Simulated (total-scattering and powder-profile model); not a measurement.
# When intensities mislead: texture in Sr₃Fe₂Br₂O₅

Sr₃Fe₂Br₂O₅, tetragonal, space group I4/mmm (No. 139), with a = 3.955 Å and c = 25.415 Å. The lines were simulated for Cu Kα₁ and Kα₂ radiation, once for crystallites that point in all directions alike and once for a sample with a preferred orientation. Lines that stand closer than their width are drawn as one, and each pattern is scaled to its own strongest.

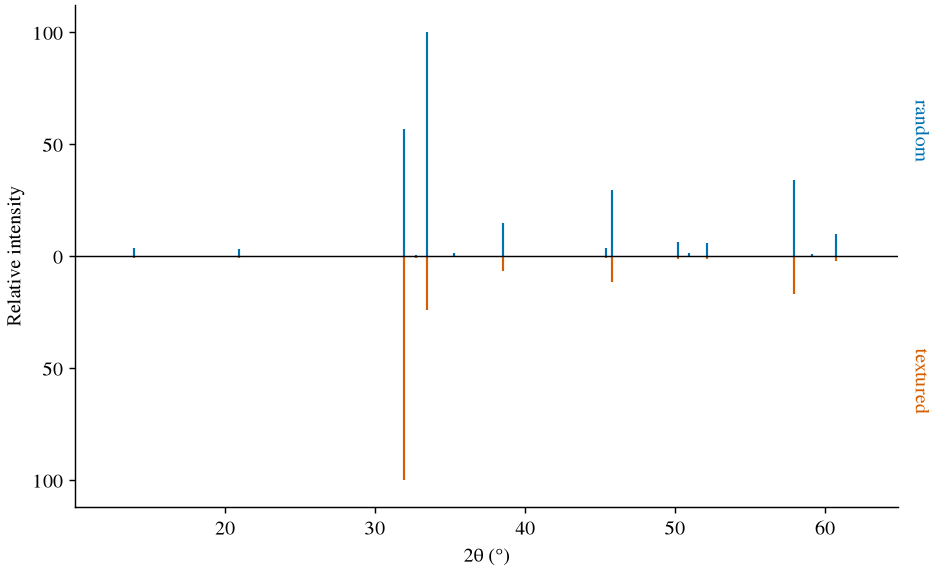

(107) at 33.5° changes most, from 100 % to 24 % of the strongest peak. The texture follows the March–Dollase function with parameter 0.5, under 1: crystallites lie mostly with (111) planes parallel to the sample's surface, as plates do, and reflections of planes near to them gain. All lines stay in place. Only the intensities mislead, for instance when they are used to find atomic positions or phase fractions.
